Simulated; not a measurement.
## Spin Hall response of Fe

Aim: the intrinsic spin Hall conductivity of Fe and its change with filling.

Calculated with an electronic-structure code; LDA, plane waves, spinors with spin–orbit coupling; Wannier interpolation.

**What experiment says.** Anomalous Hall conductivity: 1032 S/cm (counted along the magnetisation); bulk iron, as quoted in X. Wang, D. Vanderbilt, J. R. Yates and I. Souza, arXiv:0708.0858 (2007), Table II.

The database entry behind the starting cell differs from later determinations by our own check (an axis about 0.7 % long against later determinations), so it need not match the best structure at ambient conditions.

## Step 1: The structure

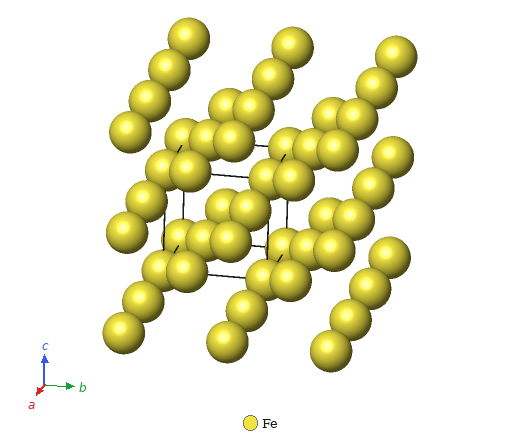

The cell as given, slightly off an axis (iron yellow). 3×2×2 cells are drawn. This picture shows the conventional cell, with its axes. Some periodic images of atoms are drawn too.

The cell is taken from the Crystallography Open Database. 

## Step 2: The state with spin–orbit coupling

Without spin–orbit coupling the anomalous Hall conductivity of a collinear magnet vanishes, so the run uses two-component states. It also sets the energy scale for the windows of the Wannier step. With the coupling on, the direction of the moments lowers the symmetry and decides which components may be finite. A path through the zone is solved too, as a test for the model.

Starting order: parallel moments, majority spin along (0.00, 0.00, 1.00).

The input, input.yaml:

```yaml
crystal:
  lattice:
    - [-1.443, 1.443, 1.443]
    - [1.443, -1.443, 1.443]
    - [1.443, 1.443, -1.443]
  atoms:
    - { symbol: Fe, position: [0.0, 0.0, 0.0], spin: 2.8, spin_axis: [0.0, 0.0, 1.0] }
kpoints:
  mp_grid: { grid: [10, 10, 10] }
  band_path:
    path:
      - [0.0, 0.0, 0.0]
      - [0.5, -0.5, 0.5]
      - [0.0, 0.0, 0.5]
      - [0.0, 0.0, 0.0]
      - [0.25, 0.25, 0.25]
      - [0.5, -0.5, 0.5]
    npoints: 15
scf:
  occupations: { method: fermi_dirac, width: 0.05 }
  n_extra_bands: 12
  max_iter: 120
hamiltonian:
  xc: lda
  pseudopotentials: { kind: nc_fr }
magnetization:
  noncollinear: true
  spin_orbit: true
basis:
  ecutwfc: 980.0
output:
  write_bands: true
  eigenvalues: true
checkpoint:
  write: ck
```

Started as:

```
$ dft run input.yaml --threads 2 --pin off --max-ram 5120MiB --backend cpu --events-out ev --progress --plain --runs-dir out
```

The program printed:

```text
Error: no pseudopotential record for Fe at <dir> Nothing was run.
  By this build's list the table `kind: nc_fr`, `accuracy: standard` of `hamiltonian.pseudopotentials` has no Fe in this build's library.
Fix: name a record of your own for Fe alone.
  For LDA this build's library has no other record for Fe that a `kind: nc_fr` deck can take. What follows is what a deck of another `kind` or functional would find; either is another calculation.
  For LDA it has Fe in tables that a scalar-relativistic kind selects in `hamiltonian.pseudopotentials`:
    kind: nc       accuracy: standard or stringent
    kind: paw      source: jth
  For PBE (`xc_functional: pbe` under `hamiltonian.pseudopotentials`) it has Fe under
    kind: nc_fr    accuracy: standard or stringent
    kind: paw_fr   source: dft, or accuracy: standard (records made by j only under `magnetization.spin_orbit: true`) (the limits of `source: dft`: that key's Limitations)
  For PBEsol (`xc_functional: pbesol` under `hamiltonian.pseudopotentials`) it has Fe under
    kind: nc_fr    accuracy: standard or stringent
  To change Fe alone, name a record of the deck's `kind` under `hamiltonian.pseudopotentials.paw`, as `Fe: <path>` (`python -m dft.pseudopotential add <file.upf> <file.paw>` makes one from a UPF file).
  `python` is the interpreter of the environment that holds the engine's wheel, or a checkout's `.venv/bin/python`.
```

Run time: 0.03 s. Hardware: 2 threads of Intel Xeon 6975P-C (Granite Rapids), shared host; peak memory 0.078 GiB.

The run ended with an error.

The program's message: “Error: no pseudopotential record for Fe at <dir> Nothing was run.”

## Step 3: Outcome

```json
{"Hall conductivities": "none obtained"}
```

In words: The self-consistent run ended with an error, so no Wannier model was built.

[Logs and program files are shortened in this print: banners, set-up blocks, solver, clock and traceback lines can be left out without a mark of their own.]

[Logs are printed without paths, hosts, clocks, repeated set-up lines and the standing remarks that a program may print on its own settings, such as how far it seeks lower states.]

[Hosts, paths, dates, database ids (printed as entryN), source tags and the programs' standing remarks are cut or masked in the printed files.]

[Where a cell is said to come from a database of computed structures, the database is the Materials Project.]

[Lattice constants of own cells that a recipe calls measured were typed without a cited source.]
